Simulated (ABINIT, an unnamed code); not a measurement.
**A GW chain in ABINIT: PbSe (Clausthalite)**

How does a plane-wave GW calculation on PbSe (Clausthalite) run from the first input to the gap?

Calculated with ABINIT 10.8.3; PBE and many-body steps on it, plane waves.

### 1. Starting point

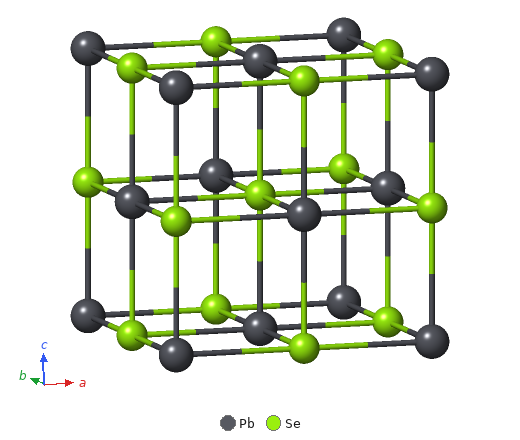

The cell as given, slightly off an axis (lead dark grey, selenium green). This picture shows the conventional cell, with its axes. Some periodic images of atoms are drawn too.

The cell and positions come from the Crystallography Open Database and are kept as given unless a step says otherwise. Spin-orbit coupling is left out unless a step names it.

### 2. Ground state

This step: ABINIT 10.8.3; DFT, PBE, plane waves, norm-conserving pseudopotentials.

The ground-state density comes first.

Input file run.abi:

```
acell 3*1.0 Angstrom
rprim 
  -0.000000000000 3.060650000000 3.060650000000
  3.060650000000 0.000000000000 3.060650000000
  3.060650000000 3.060650000000 -0.000000000000
ntypat 2
znucl 82 34
natom 2
typat 1 2
xred 
  0.000000000000 0.000000000000 0.000000000000
  0.500000000000 0.500000000000 0.500000000000
pp_dirpath "pseudos"
pseudos "Pb.upf, Se.upf"
ecut 48
ngkpt 6 6 6
nshiftk 1
shiftk 0 0 0
kptopt 1
chksymbreak 0
nband 28
occopt 1
tolvrs 1e-10
nstep 60
prtwf 0
optforces 0
optstress 0
indata_prefix "in"
outdata_prefix "out"
tmpdata_prefix "tmp"
```

Run with:

```bash
$ OMP_NUM_THREADS=1 mpirun -n 8 abinit run.abi > log
```

Numbers of over 12 decimals in the logs are rounded to 6 here.

The log of the run:

```text
.Version 10.8.3 of ABINIT. v10.8.2 released Aug 2026.

 Symmetries : space group Fm -3 m (#225); Bravais cF (face-center cubic)
================================================================================
 Values of the parameters that define the memory need of the present run
     intxc =       0    ionmov =       0      iscf =       7    lmnmax =       7
     lnmax =       7     mgfft =      54  mpssoang =       4    mqgrid =    3001
     natom =       2  nloc_mem =       1    nspden =       1   nspinor =       1
    nsppol =       1      nsym =      48    n1xccc =    2501    ntypat =       2
    occopt =       1   xclevel =       2
-    mband =          28        mffmem =           1         mkmem =           2
       mpw =        6168          nfft =      157464          nkpt =          16
================================================================================
  Rough estimation (10% accuracy) of disk space for files :
================================================================================

--------------------------------------------------------------------------------
------------- Echo of variables that govern the present computation ------------
--------------------------------------------------------------------------------
 -outvars: echo values of preprocessed input variables --------
            acell      1.8897261259E+00  1.8897261259E+00  1.8897261259E+00 Bohr

      chksymbreak           0
             ecut      4.80000000E+01 Hartree
-          fftalg         312

              ixc     -101130
              kpt      0.00000000E+00  0.00000000E+00  0.00000000E+00
                       1.66666667E-01  0.00000000E+00  0.00000000E+00
                       3.33333333E-01  0.00000000E+00  0.00000000E+00
                       5.00000000E-01  0.00000000E+00  0.00000000E+00
                       1.66666667E-01  1.66666667E-01  0.00000000E+00
                       3.33333333E-01  1.66666667E-01  0.00000000E+00
                       5.00000000E-01  1.66666667E-01  0.00000000E+00
                      -3.33333333E-01  1.66666667E-01  0.00000000E+00
                      -1.66666667E-01  1.66666667E-01  0.00000000E+00
   [... 5 further rows ...]
                      -3.33333333E-01  3.33333333E-01  1.66666667E-01
                      -3.33333333E-01  5.00000000E-01  1.66666667E-01
         kptrlatt        6    0    0      0    6    0      0    0    6
          kptrlen      4.90770878E+01
P           mkmem           2
            natom           2
            nband          28
            ngfft          54      54      54
             nkpt          16
            nstep          60
             nsym          48
           ntypat           2
              occ      2.000000  2.000000  2.000000  2.000000  2.000000  2.000000
                       2.000000  2.000000  2.000000  2.000000  2.000000  2.000000
                       2.000000  2.000000  2.000000  2.000000  2.000000  2.000000
                       2.000000  2.000000  2.000000  2.000000  2.000000  0.000000
                       0.000000  0.000000  0.000000  0.000000
        optforces           0
        optstress           0
            prtwf           0
            rprim     -0.0000000000E+00  3.0606500000E+00  3.0606500000E+00
[...]
spgroup         225

           tolvrs      1.00000000E-10

             xred      0.0000000000E+00  0.0000000000E+00  0.0000000000E+00
[...]
znucl       82.00000   34.00000

================================================================================

 chkinp: Checking input parameters for consistency.

================================================================================
== DATASET  1 ==================================================================
-   mpi_nproc: 8, omp_nthreads: 1 (-1 if OMP is not activated)

--- !DatasetInfo
iteration_state: {dtset: 1, }
dimensions: {natom: 2, nkpt: 16, mband: 28, nsppol: 1, nspinor: 1, nspden: 1, mpw: 6168, }
cutoff_energies: {ecut:  48.0, pawecutdg:  -1.0, }
electrons: {nelect:   4.60000000E+01, charge:   0.00000000E+00, occopt:   1.00000000E+00, tsmear:   1.00000000E-02, }

 Real(R)+Recip(G) space primitive vectors, cartesian coordinates (Bohr,Bohr^-1):
 R(1)=  0.0000000  5.7837903  5.7837903  G(1)= -0.0864485  0.0864485  0.0864485
 R(2)=  5.7837903  0.0000000  5.7837903  G(2)=  0.0864485 -0.0864485  0.0864485
 R(3)=  5.7837903  5.7837903  0.0000000  G(3)=  0.0864485  0.0864485 -0.0864485
 Unit cell volume ucvol=  3.8696136E+02 bohr^3
 Angles (23,13,12)=  6.00000000E+01  6.00000000E+01  6.00000000E+01 degrees

 getcut: wavevector=  0.0000  0.0000  0.0000  ngfft=  54  54  54
         ecut(hartree)=     48.000   => boxcut(ratio)=   2.11753

--- Pseudopotential description ------------------------------------------------
- Pb Generated using ONCVPSP code by D. R. Hamann
- 82.00000  22.00000  220131                  znucl, zion, pspdat
12 -101130 3 -1 1692                          pspcod,pspxc,lmax,lloc,mmax
     nproj     2     2     2     1
  pspatm : epsatm=   27.21822286
         --- l  ekb(1:nproj) -->
[...]
3    9.337611
 pspatm: atomic psp has been read  and splines computed

- Se Generated using ONCVPSP code by D. R. Hamann
- 34.00000  24.00000  171031                  znucl, zion, pspdat
12 -101130 2 -1 1214                          pspcod,pspxc,lmax,lloc,mmax
     nproj     2     2     2     0
  pspatm : epsatm=   25.39064422
         --- l  ekb(1:nproj) -->
[...]
2  -10.025082   -4.447563
 pspatm: atomic psp has been read  and splines computed

   2.42000789E+03                                ecore*ucvol(ha*bohr**3)
--------------------------------------------------------------------------------

_setup2: Arith. and geom. avg. npw (full set) are    6146.134    6146.124

================================================================================

--- !BeginCycle
iteration_state: {dtset: 1, }
solver: {iscf: 7, nstep: 60, nline: 4, wfoptalg: 0, }
tolerances: {tolvrs: 1.00E-10, }

     iter   Etot(hartree)      deltaE(h)  residm     vres2
 ETOT  1  -546.55587148277    -5.466E+02 1.503E+00 5.392E+01
 ETOT  2  -548.08399508039    -1.528E+00 1.705E-02 7.072E+01
 ETOT  3  -548.08924486702    -5.250E-03 1.298E-03 1.538E+01
 ETOT  4  -548.09071455146    -1.470E-03 1.910E-03 1.997E-01
 ETOT  5  -548.09073163564    -1.708E-05 5.765E-04 5.245E-02
 ETOT  6  -548.09073615383    -4.518E-06 7.468E-04 8.373E-04
 ETOT  7  -548.09073619814    -4.431E-08 1.399E-04 8.359E-04
 ETOT  8  -548.09073626263    -6.448E-08 1.719E-04 3.802E-06
 ETOT  9  -548.09073626279    -1.627E-10 2.854E-05 3.914E-07
 ETOT 10  -548.09073626283    -3.752E-11 3.544E-05 4.950E-10
 ETOT 11  -548.09073626283    -6.821E-12 7.017E-06 2.664E-12

 At SCF step   11       vres2   =  2.66E-12 < tolvrs=  1.00E-10 =>converged.

--- !ResultsGS
iteration_state: {dtset: 1, }
comment   : Summary of ground state results
lattice_vectors:
- [ -0.0000000,   5.7837903,   5.7837903, ]
- [  5.7837903,   0.0000000,   5.7837903, ]
- [  5.7837903,   5.7837903,  -0.0000000, ]
lattice_lengths: [   8.17951,    8.17951,    8.17951, ]
lattice_angles: [ 60.000,  60.000,  60.000, ] # degrees, (23, 13, 12)
lattice_volume:   3.8696136E+02
convergence: {deltae: -6.821E-12, res2:  2.664E-12, residm:  7.017E-06, diffor:  0.000E+00, }
etotal    :  -5.48090736E+02
entropy   :   0.00000000E+00
fermie    :   2.64444545E-01
cartesian_stress_tensor: null
pressure_GPa: null
xred      :
- [  0.0000E+00,   0.0000E+00,   0.0000E+00, Pb]
- [  5.0000E-01,   5.0000E-01,   5.0000E-01, Se]
cartesian_forces: null
force_length_stats: {min: null, max: null, mean: null, }

 Integrated electronic density in atomic spheres:
 ------------------------------------------------
 Atom  Sphere_radius  Integrated_density
    1        2.00000         18.00104528
    2        2.00000         21.20587967
================================================================================

 ----iterations are completed or convergence reached----

 Mean square residual over all n,k,spin=   34.500E-09; max=  70.171E-07
 reduced coordinates (array xred) for    2 atoms
       0.000000000000      0.000000000000      0.000000000000
       0.500000000000      0.500000000000      0.500000000000
 rms dE/dt=  0.0000E+00; max dE/dt=  0.0000E+00; dE/dt below (all hartree)
    1       0.000000000000      0.000000000000      0.000000000000
    2       0.000000000000      0.000000000000      0.000000000000

 cartesian coordinates (angstrom) at end:
    1      0.000000     0.000000     0.000000
    2      3.060650     3.060650     3.060650
 length scales=  1.889726125908  1.889726125908  1.889726125908 bohr
              =  1.000000000000  1.000000000000  1.000000000000 angstroms
 prteigrs : about to open file out_EIG
 Fermi (or HOMO) energy (hartree) =   0.26444   Average Vxc (hartree)=  -0.36978
 Eigenvalues (hartree) for nkpt=  16  k points:
 kpt#   1, nband= 28, wtk=  0.00463, kpt=  0.0000  0.0000  0.0000 (reduced coord)
  -7.36544   -5.14101   -5.14101   -5.14101   -4.87105   -2.72812   -2.72812   -2.72812
  -1.47209   -1.47209   -1.47203   -1.47203   -1.47203   -0.35442   -0.35442   -0.35442
  -0.35427   -0.35427   -0.23520    0.03262    0.19547    0.19547    0.19547    0.43771
   0.43771    0.43771    0.50446    0.50446
 prteigrs : prtvol=0 or 1, do not print more k-points.

--- !EnergyTerms
iteration_state     : {dtset: 1, }
comment             : Components of total free energy in Hartree
kinetic             :  2.05112349404853E+02
hartree             :  1.99528776955086E+02
xc                  : -6.28459960879724E+01
Ewald energy        : -2.59808509956887E+02
psp_core            :  6.25387472231196E+00
local_psp           : -5.63562873130953E+02
non_local_psp       : -7.27683581692739E+01
total_energy        : -5.48090736262835E+02
total_energy_eV     : -1.49143087222921E+04
band_energy         : -8.93411299021776E+01

== END DATASET(S) ==============================================================
================================================================================

 -outvars: echo values of variables after computation  --------
           etotal     -5.4809073626E+02
            nband          28
             nkpt          16
          spgroup         225
 [... the other variables as echoed above ...]

 Calculation completed.
```

Wall time 21 s (8 MPI ranks of Intel Xeon 6975P-C (Granite Rapids), shared host); peak memory 0.85 GiB; 2.7 min of CPU time.

This step gave:

* total energy: -14914.3087 eV
* gap: 0.2961 eV
* k of the valence top: 0.5, 0, 0
* k of the conduction bottom: 0.5, 0, 0
* least direct gap: 0.2961 eV

The gap is direct, at (0.500, 0.000, 0.000).

(Part 1 of 3 ends here.)

[Paths, hosts, dates, memory and timing lines, banners, echoed tables and standing remarks are left out of the program output.]

[Logs are printed without paths, hosts, clocks, repeated set-up lines and the standing remarks that a program may print on its own settings, such as how far it seeks lower states.]

[Runs of the session that timed out or met a known fault of the program may be left out.]

[Hosts, paths, dates, database ids (printed as entryN), source tags and the programs' standing remarks are cut or masked in the printed files.]

[G0W0 gaps are taken among the corrected bands and points alone; a level outside them can change the order at an edge.]

[Where the unnamed code stands beside ABINIT at settings called matched, ABINIT's density can come from a denser mesh and the files from another edition; pairs whose starting gaps differed by over 0.03 eV were left out, so agreement reads better than it is.]
